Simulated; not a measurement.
# Geometry relaxation of C

- system: C (slab, 4 atoms in the cell)
- method: DFT PBE+D3(BJ), scalar-relativistic, plane waves, PAW, no spin polarisation

The structure derives from a Materials Project entry. It belongs to a series of runs on one base structure; here: clean surface, atoms relaxed. Figures and captions count atoms from 1; the log counts them from 0 in places.

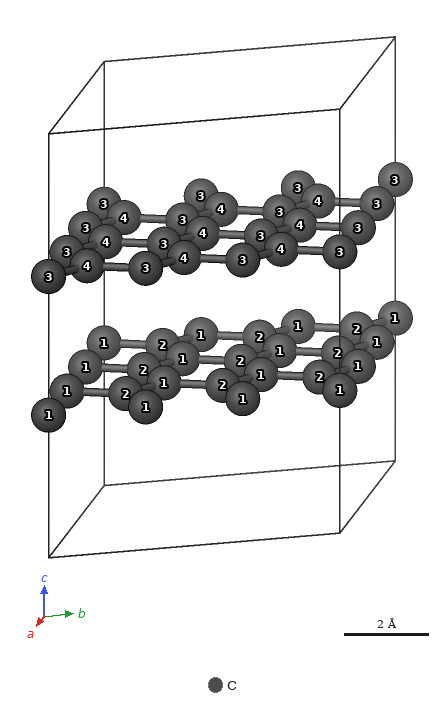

*The structure as given in the input (ball-and-stick view of the 3 × 3 repeat of the cell, with the vacuum cut short, seen slightly off an axis; atoms are numbered from 1 in the order of the input).*

Near neighbours in the crystal (not all of them lie inside the picture): C has 3 C at 1.42 Å.

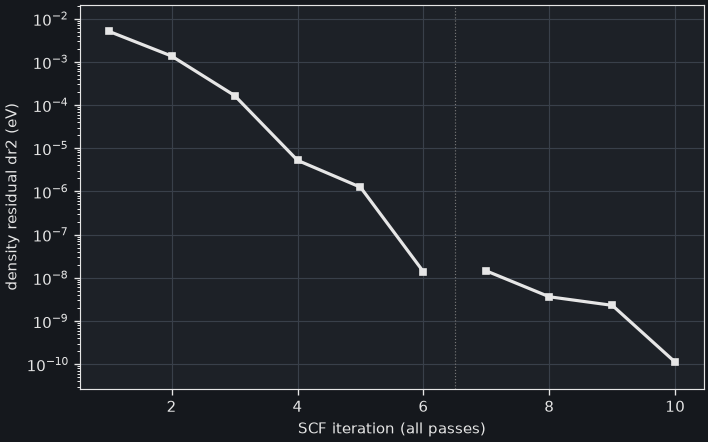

*Convergence of the self-consistent field: density residual dr2 against the SCF iteration. The dotted lines part the SCF passes of the relaxation: geometry steps, rejected trials and re-solves on a re-selected basis.*

The passes take 6 and 4 iterations.

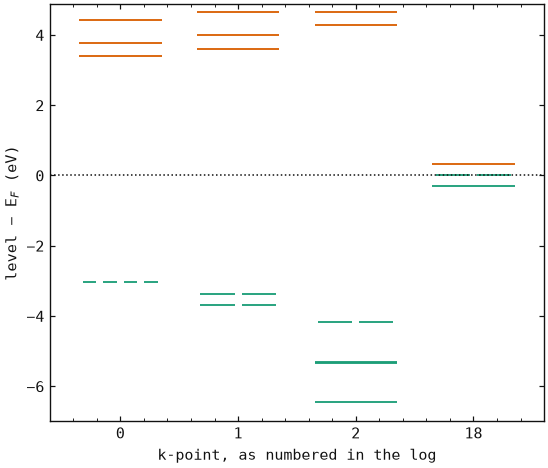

*Kohn–Sham levels near the Fermi level (dotted) at the few k-points that the log prints; levels within 0.02 eV of each other stand side by side.*

The system is metallic on the full mesh.

These pictures come from the run below.

## Input
```yaml
crystal:
  lattice:
    - [2.45622751, 0.0, 0.0]
    - [-1.22811375, 2.12715542, 0.0]
    - [0.0, 0.0, 23.4017030874]
  atoms:
    - { symbol: C, position: [0.0, 0.0, 0.4273262129] }
    - { symbol: C, position: [0.33333333, 0.66666666, 0.4273193264] }
    - { symbol: C, position: [0.0, 0.0, 0.5726737871] }
    - { symbol: C, position: [0.66666667, 0.33333334, 0.5726806736] }
basis:
  ecutwfc: 600.0
  fft_grid_basis: typed
kpoints:
  mp_grid: { grid: [12, 12, 1] }
hamiltonian:
  xc: pbe
  dispersion: d3bj
scf:
  occupations: { method: gaussian, width: 0.05 }
output:
  forces: true
  eigenvalues: true
efield:
  axis: 3
  dipole_correction: true
  ramp_width: 0.04
relax:
  adjacent_minimum: "off"
  f_tol: 0.04
  max_steps: 40
```

Run as:
```bash
dft run input.yaml --threads 1 --pin off --max-ram 2211MiB --backend cpu --events-out ev --progress --plain --runs-dir out
```

## Log
```
Engine: dft, x86_64-unknown-linux-gnu
Pseudopotentials: kind: paw
Pseudopotential: C, paw, valence charge 4, recommended cutoff 420 eV (normal), C.paw
Functional definition: PBE
  parameter kappa = 0.804
  parameter beta = 0.06672455060314922
  exchange = pbe_x(kappa = kappa, mu = beta*pi^2/3)
  correlation = pbe_c(beta = beta)
Crystal: 4 atoms, lattice volume = 122.269 Å³
Basis set: ecut = 600 eV, 4029 PW (Γ), exchange–correlation on 40×40×384 points (8 copies of the dense FFT grid, shifted against one another)
Bands: 12, of which v1, the nominal top of the filled ones, is band 8 counted from 1 (7 counted from 0)
Symmetry: 6 space group operations
k-points: 19 of 144 (time reversal used)
Non-local potential: C, projectors of the file, l = 0: 2, l = 1: 2, l = 2: 1
PAW form: soft (Blöchl's): semilocal exchange-correlation on the pseudo side does not see the compensation charge
PAW one-centre angular grid: C, 110 points (default); XC on 64 Gauss nodes
Initial density: superposition of atomic densities (neutral atoms: chi_scale 0, normalization atom), corrected by the library's trained network
Initial wavefunctions: pseudopotential atomic-orbital guess
Functional: x = pbe(κ = 0.804, μ = 0.2195149727645171), c = pbe(β = 0.06672455060314922)
SCF iter   1: F=—  HF=-1004.223053 eV  |F-HF|=—  |Δ(HF+E_count)|=         —  Δρ=1.83e-3  dr2=5.11e-3  ethr=1.77e-3  p=0.000 e·Å  D=1.03e-13 V/Å  ΔV_dip=-0.00 eV  dr2_dipole=8.78e-9  V_vac-E_F(+/−)=4.48/4.48 eV  ⟨swp⟩=6.6  Hψ=1585  notcnv=0
efield: sawtooth ramp at fractional position 0.9800 (placed from the atoms, in the widest stretch of the axis that holds none; the zero of the levels goes with the place), width 0.0400; the density the first Hamiltonian is built on has a dipole p = 0.000 e·Å; the dipole correction subtracts the counter field D = 1.03e-13 V/Å, which shifts the + side's vacuum level by -0.00 eV against the − side's; the planar-averaged density in the ramp window peaks in size at 1.5e-6 e/Å³
preconditioner: auto → LDOS  [metal: Δε(μ)=0.000 eV  Ē_g=14.966 eV  σ=0.050 eV  W_gap=0.00  n_scr=14 (ndim 8)  ℏωp=13.4 eV  f_vac=0.689  D(μ)=0.63/eV (n_scr^D=6)  β→1.0]
SCF iter   2: F=—  HF=-1004.223767 eV  |F-HF|=—  |Δ(HF+E_count)|=   7.14e-4  Δρ=7.11e-4  dr2=1.36e-3  ethr=3.19e-5  p=0.000 e·Å  D=1.28e-5 V/Å  ΔV_dip=-0.00 eV  dr2_dipole=2.72e-8  V_vac-E_F(+/−)=4.20/4.20 eV  ⟨swp⟩=3.2  Hψ=642  notcnv=0
SCF iter   3: F=—  HF=-1004.223582 eV  |F-HF|=—  |Δ(HF+E_count)|=   1.84e-4  Δρ=2.70e-4  dr2=1.66e-4  ethr=8.52e-6  p=-0.000 e·Å  D=-7.76e-6 V/Å  ΔV_dip=0.00 eV  dr2_dipole=4.22e-9  V_vac-E_F(+/−)=4.26/4.26 eV  ⟨swp⟩=2.8  Hψ=429  notcnv=0
iter 4 did not close the SCF: its close was put off for the readings that it lacked (scf_convergence_deferred on its scf_iter line)
SCF iter   4: F=-1004.223586 eV  HF=-1004.223584 eV  |F-HF|=2.11e-6  |Δ(HF+E_count)|=   1.42e-6  Δρ=5.71e-5  dr2=5.24e-6  ethr=1.04e-6  p=0.000 e·Å  D=3.47e-8 V/Å  ΔV_dip=-0.00 eV  dr2_dipole=1.38e-10  V_vac-E_F(+/−)=4.25/4.25 eV  ⟨swp⟩=2.3  Hψ=386  notcnv=0
iter 5 did not close the SCF: its close was put off for the readings that it lacked (scf_convergence_deferred on its scf_iter line)
SCF iter   5: F=-1004.223588 eV  HF=-1004.223588 eV  |F-HF|=3.61e-7  |Δ(HF+E_count)|=   4.47e-6  Δρ=3.35e-5  dr2=1.25e-6  ethr=3.28e-8  p=-0.000 e·Å  D=-2.89e-6 V/Å  ΔV_dip=0.00 eV  dr2_dipole=8.92e-10  V_vac-E_F(+/−)=4.24/4.24 eV  ⟨swp⟩=2.1  Hψ=423  notcnv=0
SCF iter   6: F=-1004.223589 eV  HF=-1004.223588 eV  |F-HF|=1.29e-7  |Δ(HF+E_count)|=   8.09e-8  Δρ=5.28e-6  dr2=1.38e-8  ethr=7.82e-9  p=0.000 e·Å  D=1.07e-7 V/Å  ΔV_dip=-0.00 eV  dr2_dipole=7.38e-13  V_vac-E_F(+/−)=4.24/4.24 eV  ⟨swp⟩=5.8  Hψ=1170  notcnv=0
SCF 1 converged in 6 iterations: F = -1004.223589 eV  dr2 = 1.38e-8
  greatest PAW one-centre occupation: 0.675 electrons in one spin orbital (limit 2), on the C atom at site 2 (counted from 0), in its partial waves of l = 0
relax step   1: F+E_penalty+E_count = -1004.22358859 eV  Δ(F+E_penalty+E_count) = +0.000e0 eV  max|allowed force component| = 1.217e-2 eV/Å  Δτ_max = 0.0000 Å  (6 SCF iters, dr2 threshold 4.00e-5 eV, accepted)
Initial density: handed on by an earlier stage of this run
Initial wavefunctions: those handed on with the density
iter 1 solved again at ethr=9.03e-11 eV; its pass at ethr=3.10e-3 eV (dr2=1.45e-8 eV) is discarded
SCF iter   1: F=—  HF=-1004.223603 eV  |F-HF|=—  |Δ(HF+E_count)|=         —  Δρ=5.46e-6  dr2=1.44e-8  ethr=9.03e-11  p=0.000 e·Å  D=1.07e-7 V/Å  ΔV_dip=-0.00 eV  dr2_dipole=7.35e-13  V_vac-E_F(+/−)=4.24/4.24 eV  ⟨swp⟩=1.0  Hψ=912  notcnv=0
efield: sawtooth ramp at fractional position 0.9800 (handed on by an earlier solve), width 0.0400; the density the first Hamiltonian is built on has a dipole p = 0.000 e·Å; the dipole correction subtracts the counter field D = 1.07e-7 V/Å, which shifts the + side's vacuum level by -0.00 eV against the − side's; the planar-averaged density in the ramp window peaks in size at 7.5e-8 e/Å³
preconditioner: auto → LDOS  [metal: Δε(μ)=0.000 eV  Ē_g=14.916 eV  σ=0.050 eV  W_gap=0.00  n_scr=14 (ndim 8)  ℏωp=13.4 eV  f_vac=0.691  D(μ)=0.63/eV (n_scr^D=6)  β→1.0]
iter 2 did not close the SCF: its close was put off until two iterations running show no level that it waits for move by more than its bar (scf_convergence_deferred on its scf_iter line)
SCF iter   2: F=-1004.223589 eV  HF=-1004.223589 eV  |F-HF|=3.33e-9  |Δ(HF+E_count)|=   1.44e-5  Δρ=1.95e-6  dr2=3.63e-9  ethr=9.01e-11  p=-0.000 e·Å  D=-4.04e-7 V/Å  ΔV_dip=0.00 eV  dr2_dipole=1.88e-11  V_vac-E_F(+/−)=4.24/4.24 eV  ⟨swp⟩=9.3  Hψ=1253  notcnv=0
iter 3 did not close the SCF: its close was put off until two iterations running show no level that it waits for move by more than its bar (scf_convergence_deferred on its scf_iter line)
SCF iter   3: F=-1004.223589 eV  HF=-1004.223589 eV  |F-HF|=1.35e-9  |Δ(HF+E_count)|=   2.64e-9  Δρ=1.45e-6  dr2=2.30e-9  ethr=2.27e-11  p=0.000 e·Å  D=4.41e-7 V/Å  ΔV_dip=-0.00 eV  dr2_dipole=2.24e-11  V_vac-E_F(+/−)=4.24/4.24 eV  ⟨swp⟩=2.8  Hψ=1000  notcnv=0
SCF iter   4: F=-1004.223589 eV  HF=-1004.223589 eV  |F-HF|=9.18e-10  |Δ(HF+E_count)|=   1.51e-9  Δρ=3.35e-7  dr2=1.11e-10  ethr=1.44e-11  p=0.000 e·Å  D=2.70e-8 V/Å  ΔV_dip=-0.00 eV  dr2_dipole=8.79e-14  V_vac-E_F(+/−)=4.24/4.24 eV  ⟨swp⟩=2.0  Hψ=854  notcnv=0
SCF 2 converged in 4 iterations: F = -1004.223589 eV  dr2 = 1.11e-10
relax step   2: F+E_penalty+E_count = -1004.22358859 eV  Δ(F+E_penalty+E_count) = -2.829e-9 eV  max|allowed force component| = 1.217e-2 eV/Å  Δτ_max = 0.0000 Å  (4 SCF iters, accepted)
SCF converged after 4 iterations
Free energy (F): -1004.223589 eV
Harris-Foulkes:  -1004.223589 eV  (|F-HF|=9.18e-10)
Internal energy: -1004.222805 eV  (E = F + TS)
E sigma→0 (E₀):  -1004.223197 eV
Entropy (-TS):   -0.000784 eV (-0.196 meV/atom)
Fermi energy:    -0.995363 eV
Dipole field:    D = -0.000000 V/Å  (p = -0.000000 e·Å, saw-weighted, corrected)
Work function:   Φ+ = 4.2417 eV   Φ− = 4.2417 eV
Levels:          The Fermi level and band energies are counted from a zero that moves with the ramp; work functions are not
--- Per-component energies (eV) ---
  E_band       = -162.794592
  E_kinetic    = 364.748379
  E_local      = -10091.915130  (includes V_loc(G=0)·N_el)
  E_nonlocal   = 109.675585
  E_hartree    = 4860.091556
  E_xc         = -192.277540
  E_vxc        = -238.068097  (∫ρ·V_xc dr)
  E_paw        = -397.546725  (= ΣΔE_a)
  E_vpaw       = -27.418354  (= ΣTr[D̂ρ^β])
  E_aug_tail   = 0.000005  (compensation charges beyond the density's cutoff)
  E_efield     = 0.000000  (sawtooth field / dipole correction)
  E_vefield    = 0.000000  (∫n·V_field dr)
  E_ewald      = 4343.476072
  E_disp       = -0.475008  (pairwise vdW)
  E_smearing   = -0.000784  (= −TS)
  E_closure    = 0.000000  (closes the sum)
  Σ components = -1004.223589   (vs F -1004.223589, Δ=0.00e0)
--- Forces (eV/Å), atoms counted from 1 ---
  atom   1  C     -0.00000000     0.00000000     0.01216581
  atom   2  C      0.00000000     0.00000000    -0.00580734
  atom   3  C      0.00000000    -0.00000000    -0.01216552
  atom   4  C      0.00000000     0.00000000     0.00580770
  max |Σ_I F_I| component: 6.58e-7 eV/Å
--- Band table (eV; the first three rows and the last of 19) ---
  k-point 0: bands = ["-20.6656", "-20.5312", "-9.1267", "-8.2227", "-4.0253", "-4.0253", "-4.0175", "-4.0175", "2.3939", "2.7643", "3.4310", "4.1606"]
  k-point 1: bands = ["-20.4999", "-20.3668", "-8.9261", "-8.0280", "-4.6826", "-4.6682", "-4.3704", "-4.3583", "2.6163", "2.9897", "3.6603", "4.3887"]
  k-point 2: bands = ["-20.0044", "-19.8755", "-8.3293", "-7.4499", "-6.3368", "-6.3089", "-5.1758", "-5.1585", "3.2833", "3.6646", "4.3484", "5.0721"]
  k-point 18: bands = ["-13.6621", "-13.6183", "-13.6183", "-13.5783", "-11.6347", "-11.6346", "-1.2960", "-0.9954", "-0.9954", "-0.6776", "9.6026", "9.6026"]
--- Relaxed structure (2 steps of the walk, 2 accepted, 0 SCFs on fresh bases) ---
  F+E_penalty+E_count = -1004.22358859 eV   max|allowed force component| = 1.217e-2 eV/Å
  atoms:
    - { symbol: C, position: [0.0, 0.0, 0.4273262129] }
    - { symbol: C, position: [0.3333333333333333, 0.6666666666666667, 0.4273193263999999] }
    - { symbol: C, position: [0.0, 0.0, 0.5726737871] }
    - { symbol: C, position: [0.6666666666666667, 0.33333333333333337, 0.5726806735999999] }
```

## Trajectory as extended XYZ (Å, eV, eV/Å), 2 frames, from step=1 to step=2
```
4
Lattice="2.4562 0.0000 0.0000 -1.2281 2.1272 0.0000 0.0000 0.0000 23.4017" Properties=species:S:1:pos:R:3:forces:R:3 step=1 energy=-1004.22359
C     0.0000    0.0000   10.0002    0.0000   0.0000   0.0122
C     0.0000    1.4181   10.0000    0.0000   0.0000  -0.0058
C     0.0000    0.0000   13.4015    0.0000   0.0000  -0.0122
C     1.2281    0.7091   13.4017    0.0000   0.0000   0.0058
4
Lattice="2.4562 0.0000 0.0000 -1.2281 2.1272 0.0000 0.0000 0.0000 23.4017" Properties=species:S:1:pos:R:3:forces:R:3 step=2 energy=-1004.22359
C     0.0000    0.0000   10.0002    0.0000   0.0000   0.0122
C     0.0000    1.4181   10.0000    0.0000   0.0000  -0.0058
C     0.0000    0.0000   13.4015    0.0000   0.0000  -0.0122
C     1.2281    0.7091   13.4017    0.0000   0.0000   0.0058
```

## Key numbers

| quantity | value |
| --- | --- |
| outcome | converged |
| electrons treated | 16 |
| free energy | −1004.2236 eV |
| work function, top face | 4.24 eV |
| work function, bottom face | 4.24 eV |
| Fermi energy | −0.995 eV |
| gap on the k-point mesh | none (metallic) |
| final volume | 122.27 Å³ |
| work function (upper face) | 4.24 eV |
| largest force (length of the vector) at the end | 0.012 eV/Å |
| hardware | 1 thread of Intel Xeon @ 2.50GHz (Skylake/Cascade Lake), 32 GiB of memory available, shared host |
| wall time | 10 s |
| peak memory | 0.43 GiB |
